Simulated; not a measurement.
# BaTe: band gap under pressure

BaTe (space group Fm3̄m, No. 225); a = 7.065 Å. The cell was relaxed at a row of set volumes; bands by the unnamed code with PBE.

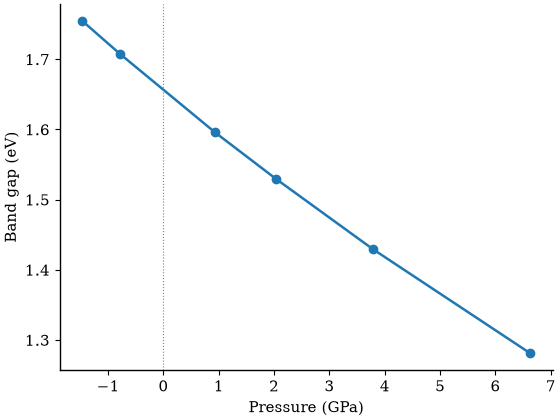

Near zero pressure the gap narrows by about 65 meV/GPa. At 6.6 GPa it has come to 1.28 eV. Negative pressure stands for a crystal that is stretched. The gap itself is probably too small, as PBE gaps mostly are. Spin–orbit coupling is left out.

Values given without a source come from calculations.

Measured cost of this study's runs, whether or not they are used above (unnamed code, PBE, BaTe, 2 atoms, cutoff 420 eV), all on 4 threads of Intel Xeon Platinum 8488C (Sapphire Rapids), shared host:

| run | k-mesh | dense mesh | runs | wall time |
| --- | --- | --- | --- | --- |
| SCF | 4×4×4 | – | 1 | 8 s |
| cell relaxation | 8×8×8 | – | 3 | 2.5 to 5.9 s each |
| SCF | 8×8×8 | – | 6 | 1.1 to 1.4 s each |
| SCF, dense-mesh levels and bands, from a saved state | 8×8×8 | 12×12×12 | 6 | 2.6 to 3.4 s each |
| SCF and states at listed k-points, from a saved state | 8×8×8 | – | 6 | 3.1 to 4.7 s each |
